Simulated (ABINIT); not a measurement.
# A GW chain in ABINIT: HgS (P3_221), part 2 of 3

Aim: the G0W0 gap of HgS (P3_221) on PBE, step by step.

ABINIT 10.8.3; PBE and many-body steps on it, plane waves. Known limits of the many-body steps: not at the basis limit; no spin-orbit coupling; coarse k mesh.

So far. Step 2 (Ground state): The gap is indirect, with the least direct gap 0.012 eV higher.

## 3. Bands along the symmetry lines

Level of this step: DFT, PBE, plane waves, norm-conserving pseudopotentials (ABINIT).

Levels along a band path, at the cheap level, show where the edges lie and whether the meshes to come will hold them.

The input, run.abi:

```
acell 3*1.0 Angstrom
rprim 
  4.430708136521 0.000000000020 0.000000000000
  -2.215354068278 3.837105802972 0.000000000000
  0.000000000000 0.000000000000 9.745591000000
ntypat 2
znucl 80 16
natom 6
typat 1 1 1 2 2 2
xred 
  0.241550000000 0.000000000000 0.666666666667
  0.758450000000 0.758450000000 -0.000000000000
  0.000000000000 0.241550000000 0.333333333333
  0.543488000000 0.000000000000 0.166666666667
  0.456512000000 0.456512000000 0.500000000000
  0.000000000000 0.543488000000 0.833333333333
pp_dirpath "pseudos"
pseudos "Hg.upf, S.upf"
ecut 29
iscf -2
irdden 1
kptopt 0
nkpt 39
kpt 
  0.00000000 0.00000000 0.00000000
  0.12500000 0.00000000 0.00000000
  0.25000000 0.00000000 0.00000000
  0.37500000 0.00000000 0.00000000
  0.50000000 0.00000000 0.00000000
  0.45833333 0.08333333 0.00000000
  0.41666666 0.16666666 0.00000000
  0.37500000 0.25000000 0.00000000
  0.33333333 0.33333333 0.00000000
  0.25000000 0.25000000 0.00000000
  0.16666666 0.16666666 0.00000000
  0.08333333 0.08333333 0.00000000
  0.00000000 0.00000000 0.00000000
  0.00000000 0.00000000 0.12500000
  0.00000000 0.00000000 0.25000000
  0.00000000 0.00000000 0.37500000
  0.00000000 0.00000000 0.50000000
  0.12500000 0.00000000 0.50000000
  0.25000000 0.00000000 0.50000000
  0.37500000 0.00000000 0.50000000
  0.50000000 0.00000000 0.50000000
  0.45833333 0.08333333 0.50000000
  0.41666666 0.16666666 0.50000000
  0.37500000 0.25000000 0.50000000
  0.33333333 0.33333333 0.50000000
  0.25000000 0.25000000 0.50000000
  0.16666666 0.16666666 0.50000000
  0.08333333 0.08333333 0.50000000
  0.00000000 0.00000000 0.50000000
  0.50000000 0.00000000 0.50000000
  0.50000000 0.00000000 0.37500000
  0.50000000 0.00000000 0.25000000
  0.50000000 0.00000000 0.12500000
  0.50000000 -0.00000000 0.00000000
  0.33333333 0.33333333 0.50000000
  0.33333333 0.33333333 0.37500000
  0.33333333 0.33333333 0.25000000
  0.33333333 0.33333333 0.12500000
  0.33333333 0.33333333 0.00000000
istwfk *1
nband 46
nbdbuf 2
tolwfr 1e-08
nstep 40
prtwf 0
prtvol 0
indata_prefix "in"
outdata_prefix "out"
tmpdata_prefix "tmp"
```

Run with:

```bash
> OMP_NUM_THREADS=1 mpirun -n 4 abinit run.abi > log
```

Numbers of over 12 decimals in the logs are rounded to 6 here.

Log:

```text
.Version 10.8.3 of ABINIT. v10.8.2 released Aug 2026.

 Symmetries : space group P3_2 2 1 (#154); Bravais hP (primitive hexag.)
[... echo of the input left out ...]
== DATASET  1 ==================================================================
-   mpi_nproc: 4, omp_nthreads: 1 (-1 if OMP is not activated)

--- !DatasetInfo
iteration_state: {dtset: 1, }
dimensions: {natom: 6, nkpt: 39, mband: 46, nsppol: 1, nspinor: 1, nspden: 1, mpw: 8400, }
cutoff_energies: {ecut:  29.0, pawecutdg:  -1.0, }
electrons: {nelect:   7.80000000E+01, charge:   0.00000000E+00, occopt:   1.00000000E+00, tsmear:   1.00000000E-02, }

 Real(R)+Recip(G) space primitive vectors, cartesian coordinates (Bohr,Bohr^-1):
 R(1)=  8.3728249  0.0000000  0.0000000  G(1)=  0.1194340  0.0689553  0.0000000
 R(2)= -4.1864125  7.2510791  0.0000000  G(2)=  0.0000000  0.1379105  0.0000000
 R(3)=  0.0000000  0.0000000 18.4164979  G(3)=  0.0000000  0.0000000  0.0542991
 Unit cell volume ucvol=  1.1181027E+03 bohr^3
 Angles (23,13,12)=  9.00000000E+01  9.00000000E+01  1.20000000E+02 degrees

 getcut: wavevector=  0.0000  0.0000  0.0000  ngfft=  45  45  90
         ecut(hartree)=     29.000   => boxcut(ratio)=   2.01591

--- Pseudopotential description ------------------------------------------------
- Hg Generated using ONCVPSP code by D. R. Hamann
- 80.00000  20.00000  171031                  znucl, zion, pspdat
12 -101130 3 -1 1262                          pspcod,pspxc,lmax,lloc,mmax
     nproj     2     2     2     1
  pspatm : epsatm=   30.47472117
         --- l  ekb(1:nproj) -->
             0   14.521178    2.011109
             1   10.417902    1.317705
             2    2.272031    0.206815
             3    0.937191
 pspatm: atomic psp has been read  and splines computed

- S Generated using ONCVPSP code by D. R. Hamann
- 16.00000   6.00000  171031                  znucl, zion, pspdat
12 -101130 2 -1 1146                          pspcod,pspxc,lmax,lloc,mmax
     nproj     2     2     2     0
  pspatm : epsatm=    9.01821529
         --- l  ekb(1:nproj) -->
[...]
pspatm: atomic psp has been read  and splines computed

--------------------------------------------------------------------------------

================================================================================
 prteigrs : about to open file out_EIG
 Non-SCF case, kpt    1 (  0.00000  0.00000  0.00000), residuals and eigenvalues=
  7.06E-09  5.59E-09  9.13E-09  2.27E-09  3.85E-09  7.55E-09  8.07E-09  2.46E-09
  3.24E-09  2.47E-09  9.15E-09  5.49E-09  8.89E-09  3.78E-09  7.79E-09  7.97E-09
  9.21E-09  9.39E-09  2.27E-09  3.69E-09  3.34E-09  5.38E-09  6.58E-09  8.85E-09
[...]
2.94E-09  7.43E-09  4.14E-09  5.14E-09  5.47E-08  6.31E-07
 -4.0624E+00 -4.0624E+00 -4.0624E+00 -2.1676E+00 -2.1676E+00 -2.1675E+00
 -2.1613E+00 -2.1613E+00 -2.1613E+00 -2.1609E+00 -2.1609E+00 -2.1609E+00
[...]
2.8138E-01  3.2835E-01  3.3598E-01  3.5271E-01
[...]
Non-SCF case, kpt   38 (  0.33333  0.33333  0.12500), residuals and eigenvalues=
[...]
Non-SCF case, kpt   39 (  0.33333  0.33333  0.00000), residuals and eigenvalues=
[...]
--- !ResultsGS
iteration_state: {dtset: 1, }
comment   : Summary of ground state results
lattice_vectors:
- [  8.3728249,   0.0000000,   0.0000000, ]
- [ -4.1864125,   7.2510791,   0.0000000, ]
- [  0.0000000,   0.0000000,  18.4164979, ]
lattice_lengths: [   8.37282,    8.37282,   18.41650, ]
lattice_angles: [ 90.000,  90.000, 120.000, ] # degrees, (23, 13, 12)
lattice_volume:   1.1181027E+03
convergence: {deltae:  0.000E+00, res2:  0.000E+00, residm:  1.000E-08, diffor:  0.000E+00, }
etotal    :  -5.33000736E+02
entropy   :   0.00000000E+00
fermie    :   1.33380578E-01
cartesian_stress_tensor: null
pressure_GPa: null
xred      :
- [  2.4155E-01,  -1.8504E-17,   6.6667E-01, Hg]
- [  7.5845E-01,   7.5845E-01,   0.0000E+00, Hg]
- [ -4.0907E-17,   2.4155E-01,   3.3333E-01, Hg]
- [  5.4349E-01,  -1.8504E-17,   1.6667E-01,  S]
- [  4.5651E-01,   4.5651E-01,   5.0000E-01,  S]
- [ -4.0907E-17,   5.4349E-01,   8.3333E-01,  S]
cartesian_forces: null
force_length_stats: {min: null, max: null, mean: null, }

 Integrated electronic density in atomic spheres:
 ------------------------------------------------
 Atom  Sphere_radius  Integrated_density
[...]
================================================================================

 ----iterations are completed or convergence reached----

 Mean square residual over all n,k,spin=   56.148E-10; max=  99.997E-10
 reduced coordinates (array xred) for    6 atoms
[...]
0.456512000000      0.456512000000      0.500000000000
      -0.000000000000      0.543488000000      0.833333333333

 cartesian coordinates (angstrom) at end:
[...]
5      1.011336     1.751685     4.872795
    6     -1.204018     2.085421     8.121326
 length scales=  1.889726125908  1.889726125908  1.889726125908 bohr
              =  1.000000000000  1.000000000000  1.000000000000 angstroms
 prteigrs : about to open file out_EIG
 Eigenvalues (hartree) for nkpt=  39  k points:
 kpt#   1, nband= 46, wtk=  1.00000, kpt=  0.0000  0.0000  0.0000 (reduced coord)
[...]
kpt#   2, nband= 46, wtk=  1.00000, kpt=  0.1250  0.0000  0.0000 (reduced coord)
[...]
kpt#   3, nband= 46, wtk=  1.00000, kpt=  0.2500  0.0000  0.0000 (reduced coord)
[...]
kpt#  38, nband= 46, wtk=  1.00000, kpt=  0.3333  0.3333  0.1250 (reduced coord)
[...]
0.24084    0.24733    0.32377    0.32577    0.33017    0.36715
 kpt#  39, nband= 46, wtk=  1.00000, kpt=  0.3333  0.3333  0.0000 (reduced coord)
[...]
-0.07405   -0.07166   -0.07154   -0.07154   -0.07094   -0.06177    0.00292    0.00922
   0.00922    0.03613    0.05554    0.05554    0.10477    0.11239    0.11239    0.23764
   0.24263    0.24263    0.32544    0.32906    0.32906    0.37282

== END DATASET(S) ==============================================================
================================================================================

 -outvars: echo values of variables after computation  --------
            nband          46
             nkpt          39
          spgroup         154
 [... the other variables as echoed above ...]

 Calculation completed.
```

Wall time 1.7 min (4 MPI ranks of Arm Neoverse V1, shared host); peak memory 0.54 GiB.

This step gave:

```
gap                        : 1.668 eV
k of the valence top       : 0, 0, 0.25
k of the conduction bottom : 0, 0, 0
least direct gap           : 1.694 eV
```

The gap is 1.668 eV, −0.014 eV from the run before at this level.

Electronic bands along the path, in eV, zero at the top of the highest filled band:

| point | band 36 | band 37 | band 38 | band 39 | band 40 | band 41 | band 42 | band 43 |
| --- | --- | --- | --- | --- | --- | --- | --- | --- |
| Γ | -1.23 | -0.11 | -0.03 | -0.03 | 1.67 | 3.42 | 3.42 | 4.65 |
| M | -1.58 | -0.75 | -0.53 | -0.40 | 2.25 | 3.12 | 3.28 | 3.54 |
| K | -2.13 | -0.79 | -0.59 | -0.59 | 2.82 | 2.96 | 2.96 | 5.21 |
| Γ | -1.23 | -0.11 | -0.03 | -0.03 | 1.67 | 3.42 | 3.42 | 4.65 |
| A | -1.16 | -0.08 | -0.01 | -0.01 | 2.45 | 2.45 | 3.21 | 4.51 |
| L | -1.48 | -1.37 | -0.46 | -0.45 | 2.33 | 3.03 | 3.32 | 4.00 |
| H | -1.74 | -1.30 | -1.30 | -0.52 | 3.04 | 3.40 | 3.40 | 4.88 |
| A | -1.16 | -0.08 | -0.01 | -0.01 | 2.45 | 2.45 | 3.21 | 4.51 |
| jump to L | -1.48 | -1.37 | -0.46 | -0.45 | 2.33 | 3.03 | 3.32 | 4.00 |
| M | -1.58 | -0.75 | -0.53 | -0.40 | 2.25 | 3.12 | 3.28 | 3.54 |
| jump to H | -1.74 | -1.30 | -1.30 | -0.52 | 3.04 | 3.40 | 3.40 | 4.88 |
| K | -2.13 | -0.79 | -0.59 | -0.59 | 2.82 | 2.96 | 2.96 | 5.21 |

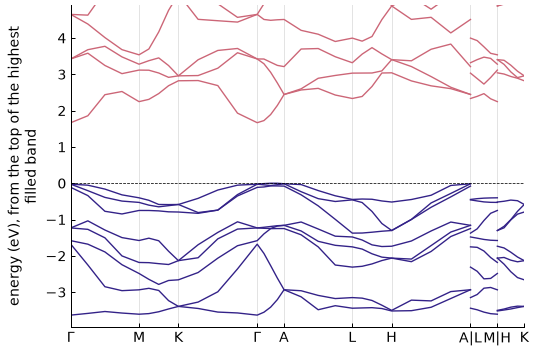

Electronic bands along the path; lines of filled and empty bands in two colours.

## 4. Empty states on the mesh, 3×3×2 mesh, 171 bands

The sums over transitions need many empty states on a uniform mesh; this step solves for them.

The input, run.abi:

```
acell 3*1.0 Angstrom
rprim 
  4.430708136521 0.000000000020 0.000000000000
  -2.215354068278 3.837105802972 0.000000000000
  0.000000000000 0.000000000000 9.745591000000
ntypat 2
znucl 80 16
natom 6
typat 1 1 1 2 2 2
xred 
  0.241550000000 0.000000000000 0.666666666667
  0.758450000000 0.758450000000 -0.000000000000
  0.000000000000 0.241550000000 0.333333333333
  0.543488000000 0.000000000000 0.166666666667
  0.456512000000 0.456512000000 0.500000000000
  0.000000000000 0.543488000000 0.833333333333
pp_dirpath "pseudos"
pseudos "Hg.upf, S.upf"
ecut 29
ngkpt 3 3 2
nshiftk 1
shiftk 0 0 0
kptopt 1
chksymbreak 0
iscf -2
irdden 1
istwfk *1
nband 171
nbdbuf 14
tolwfr 1e-09
nstep 60
prtvol 0
indata_prefix "in"
outdata_prefix "out"
tmpdata_prefix "tmp"
```

Log:

```text
.Version 10.8.3 of ABINIT. v10.8.2 released Aug 2026.

 Symmetries : space group P3_2 2 1 (#154); Bravais hP (primitive hexag.)
[... echo of the input left out ...]
== DATASET  1 ==================================================================
-   mpi_nproc: 4, omp_nthreads: 1 (-1 if OMP is not activated)

--- !DatasetInfo
iteration_state: {dtset: 1, }
dimensions: {natom: 6, nkpt: 6, mband: 171, nsppol: 1, nspinor: 1, nspden: 1, mpw: 8400, }
cutoff_energies: {ecut:  29.0, pawecutdg:  -1.0, }
electrons: {nelect:   7.80000000E+01, charge:   0.00000000E+00, occopt:   1.00000000E+00, tsmear:   1.00000000E-02, }

 Real(R)+Recip(G) space primitive vectors, cartesian coordinates (Bohr,Bohr^-1):
 R(1)=  8.3728249  0.0000000  0.0000000  G(1)=  0.1194340  0.0689553  0.0000000
 R(2)= -4.1864125  7.2510791  0.0000000  G(2)=  0.0000000  0.1379105  0.0000000
 R(3)=  0.0000000  0.0000000 18.4164979  G(3)=  0.0000000  0.0000000  0.0542991
 Unit cell volume ucvol=  1.1181027E+03 bohr^3
 Angles (23,13,12)=  9.00000000E+01  9.00000000E+01  1.20000000E+02 degrees

 getcut: wavevector=  0.0000  0.0000  0.0000  ngfft=  45  45  90
         ecut(hartree)=     29.000   => boxcut(ratio)=   2.01591

--- Pseudopotential description ------------------------------------------------
- Hg Generated using ONCVPSP code by D. R. Hamann
- 80.00000  20.00000  171031                  znucl, zion, pspdat
12 -101130 3 -1 1262                          pspcod,pspxc,lmax,lloc,mmax
     nproj     2     2     2     1
  pspatm : epsatm=   30.47472117
         --- l  ekb(1:nproj) -->
             0   14.521178    2.011109
             1   10.417902    1.317705
             2    2.272031    0.206815
             3    0.937191
 pspatm: atomic psp has been read  and splines computed

- S Generated using ONCVPSP code by D. R. Hamann
- 16.00000   6.00000  171031                  znucl, zion, pspdat
12 -101130 2 -1 1146                          pspcod,pspxc,lmax,lloc,mmax
     nproj     2     2     2     0
  pspatm : epsatm=    9.01821529
         --- l  ekb(1:nproj) -->
[...]
pspatm: atomic psp has been read  and splines computed

--------------------------------------------------------------------------------

================================================================================
 prteigrs : about to open file out_EIG
 Non-SCF case, kpt    1 (  0.00000  0.00000  0.00000), residuals and eigenvalues=
  2.85E-10  3.22E-10  9.97E-10  4.55E-10  6.43E-10  8.52E-10  7.92E-10  2.54E-10
  4.57E-10  2.05E-10  4.02E-10  6.31E-10  5.59E-10  3.39E-10  7.16E-10  2.21E-10
  4.74E-10  2.20E-10  1.21E-10  3.11E-10  1.04E-10  1.99E-10  2.21E-10  7.22E-10
[...]
-4.0624E+00 -4.0624E+00 -4.0624E+00 -2.1676E+00 -2.1676E+00 -2.1675E+00
 -2.1613E+00 -2.1613E+00 -2.1613E+00 -2.1609E+00 -2.1609E+00 -2.1609E+00
 -3.3025E-01 -2.9927E-01 -2.9927E-01 -1.1756E-01 -1.1756E-01 -9.9787E-02
[...]
1.6402E+00  1.6439E+00  1.6439E+00  1.6536E+00  1.6631E+00  1.6631E+00
  1.6716E+00  1.6875E+00  1.6875E+00  1.6971E+00  1.7116E+00  1.7117E+00
[...]
prteigrs : prtvol=0 or 1, do not print more k-points.

--- !ResultsGS
iteration_state: {dtset: 1, }
comment   : Summary of ground state results
lattice_vectors:
- [  8.3728249,   0.0000000,   0.0000000, ]
- [ -4.1864125,   7.2510791,   0.0000000, ]
- [  0.0000000,   0.0000000,  18.4164979, ]
lattice_lengths: [   8.37282,    8.37282,   18.41650, ]
lattice_angles: [ 90.000,  90.000, 120.000, ] # degrees, (23, 13, 12)
lattice_volume:   1.1181027E+03
convergence: {deltae:  0.000E+00, res2:  0.000E+00, residm:  9.970E-10, diffor:  0.000E+00, }
etotal    :  -5.33000736E+02
entropy   :   0.00000000E+00
fermie    :   1.33380578E-01
cartesian_stress_tensor: null
pressure_GPa: null
xred      :
- [  2.4155E-01,  -1.8504E-17,   6.6667E-01, Hg]
- [  7.5845E-01,   7.5845E-01,   0.0000E+00, Hg]
- [ -4.0907E-17,   2.4155E-01,   3.3333E-01, Hg]
- [  5.4349E-01,  -1.8504E-17,   1.6667E-01,  S]
- [  4.5651E-01,   4.5651E-01,   5.0000E-01,  S]
- [ -4.0907E-17,   5.4349E-01,   8.3333E-01,  S]
cartesian_forces: null
force_length_stats: {min: null, max: null, mean: null, }

 Integrated electronic density in atomic spheres:
 ------------------------------------------------
 Atom  Sphere_radius  Integrated_density
[...]
================================================================================

 ----iterations are completed or convergence reached----

 Mean square residual over all n,k,spin=   47.334E-11; max=  99.704E-11
 reduced coordinates (array xred) for    6 atoms
[...]
-0.000000000000      0.543488000000      0.833333333333

 cartesian coordinates (angstrom) at end:
    1      1.070238     4.83e-12     6.497061
    2      1.680235     2.910253     0.000000
    3     -0.535119     0.926853     3.248530
    4      2.408037     1.087e-11     1.624265
    5      1.011336     1.751685     4.872795
    6     -1.204018     2.085421     8.121326
 length scales=  1.889726125908  1.889726125908  1.889726125908 bohr
              =  1.000000000000  1.000000000000  1.000000000000 angstroms
 prteigrs : about to open file out_EIG
 Eigenvalues (hartree) for nkpt=   6  k points:
 kpt#   1, nband=171, wtk=  0.05556, kpt=  0.0000  0.0000  0.0000 (reduced coord)
[...]
1.58929    1.59538    1.61991    1.61991    1.64021    1.64386    1.64386    1.65363
   1.66307    1.66307    1.67162    1.68746    1.68746    1.69712    1.71163    1.71166
   1.72433    1.72442    1.76125
 prteigrs : prtvol=0 or 1, do not print more k-points.

== END DATASET(S) ==============================================================
================================================================================

 -outvars: echo values of variables after computation  --------
            nband         171
             nkpt           6
          spgroup         154
 [... the other variables as echoed above ...]

 Calculation completed.
```

It took 2.3 min on 4 MPI ranks; peak memory 0.48 GiB; 9.3 min of CPU time.

This step gave:

| Property | Result |
| --- | --- |
| gap | 1.682 eV |
| k of the valence top | 0, 0, 0.5 |
| k of the conduction bottom | 0, 0, 0 |
| least direct gap | 1.694 eV |
| k points computed | 6 |
| lowest point of the top converged band, above the valence top | 40.48 eV |

On this mesh the gap is 1.682 eV.

## 5. Screening, 3×3×2 mesh, 157 bands, screening to 103.4 eV

The RPA dielectric matrix is built and inverted for each q.

This step: RPA screening on PBE, plane waves, norm-conserving pseudopotentials.

Changes to run.abi since step 4:

```diff
@@ -24,10 +24,11 @@
 chksymbreak 0
-iscf -2
-irdden 1
 istwfk *1
-nband 171
-nbdbuf 14
-tolwfr 1e-09
-nstep 60
-prtvol 0
+occopt 1
+irdwfk 1
+optdriver 3
+nband 157
+ecuteps 3.8
+inclvkb 2
+awtr 1
+symchi 1
 indata_prefix "in"
```

Log:

```text
.Version 10.8.3 of ABINIT. v10.8.2 released Aug 2026.

 Symmetries : space group P3_2 2 1 (#154); Bravais hP (primitive hexag.)
[... echo of the input left out ...]
== DATASET  1 ==================================================================
-   mpi_nproc: 4, omp_nthreads: 1 (-1 if OMP is not activated)

--- !DatasetInfo
iteration_state: {dtset: 1, }
dimensions: {natom: 6, nkpt: 6, mband: 157, nsppol: 1, nspinor: 1, nspden: 1, mpw: 8400, }
cutoff_energies: {ecut:  29.0, pawecutdg:  -1.0, }
electrons: {nelect:   7.80000000E+01, charge:   0.00000000E+00, occopt:   1.00000000E+00, tsmear:   1.00000000E-02, }

 SCREENING: Calculation of the susceptibility and dielectric matrices

 Based on a program developped by R.W. Godby, V. Olevano, G. Onida, and L. Reining.
 Incorporated in ABINIT by V. Olevano, G.-M. Rignanese, and M. Torrent.
.Using double precision arithmetic ; gwpc =  8

[... cell and pseudopotentials left out ...]
--------------------------------------------------------------------------------

 ==== K-mesh for the wavefunctions ====
 Number of points in the irreducible wedge :     6
[... list of points left out ...]
 Together with  6 symmetry operations and time-reversal symmetry
 yields    18 points in the full Brillouin Zone.

 ==== Q-mesh for the screening function ====
 Number of points in the irreducible wedge :     6
[... list of points left out ...]
 Together with  6 symmetry operations and time-reversal symmetry
 yields    18 points in the full Brillouin Zone.

 setmesh: FFT mesh size selected  =    27x   27x   72
          total number of points  =        52488

 vcoul_init : cutoff-mode = AUXILIARY_FUNCTION
 q-points for optical limit:   1
     1)      0.000010    0.000020    0.000030

- screening: taking advantage of time-reversal symmetry
- Maximum band index for partially occupied states nbvw = 39
- Remaining bands to be divided among processors   nbcw = 118
- Number of bands treated by each node ~29

 Number of electrons calculated from density =   78.0000; Expected =   78.0000
 average of density, n =  0.069761
 r_s =    1.5070
 omega_plasma =   25.4778 [eV]

 calculating chi0 at frequencies [eV] :
  1    0.000000E+00    0.000000E+00
  2    0.000000E+00    2.547781E+01

--------------------------------------------------------------------------------
  q-point number  1        q = ( 0.000000, 0.000000, 0.000000) [r.l.u.]
--------------------------------------------------------------------------------
[... chi0 elements left out ...]
 For q-point:  0.000010 0.000020 0.000030
  dielectric constant =   6.3326
  dielectric constant without local fields =   7.7797

  Average fulfillment of the sum rule on Im[epsilon] for q-point    1 :     56.93  [%]
[... wings left out ...]
  q-point number  2        q = ( 0.333333, 0.000000, 0.000000) [r.l.u.]
--------------------------------------------------------------------------------
[... chi0 elements left out ...]
  Average fulfillment of the sum rule on Im[epsilon] for q-point    2 :     58.89  [%]

 [... 4 further q-points ...]
```

Elapsed: 2.5 min, on 4 MPI ranks; peak memory 2.2 GiB.

Numbers from this step:

* ε∞ with local fields, on this mesh, along the program's q direction: 6.333
* the same without local fields: 7.780
* plasma frequency: 25.48 eV
* plane waves in the screening matrix: 401

Local fields lower ε∞ by 19 %. On a Γ-centred mesh this coarse the value itself is usually too large, while a short band sum pulls it down.

(Part 2 of 3 ends here.)

[Paths, hosts, dates, memory and timing lines, banners, echoed tables and standing remarks are left out of the program output.]

[Logs are printed without paths, hosts, clocks, repeated set-up lines and the standing remarks that a program may print on its own settings, such as how far it seeks lower states.]

[Runs of the session that timed out or met a known fault of the program may be left out.]

[Hosts, paths, dates, database ids (printed as entryN), source tags and the programs' standing remarks are cut or masked in the printed files.]

[G0W0 gaps are taken among the corrected bands and points alone; a level outside them can change the order at an edge.]

[Where the unnamed code stands beside ABINIT at settings called matched, ABINIT's density can come from a denser mesh and the files from another edition; pairs whose starting gaps differed by over 0.03 eV were left out, so agreement reads better than it is.]
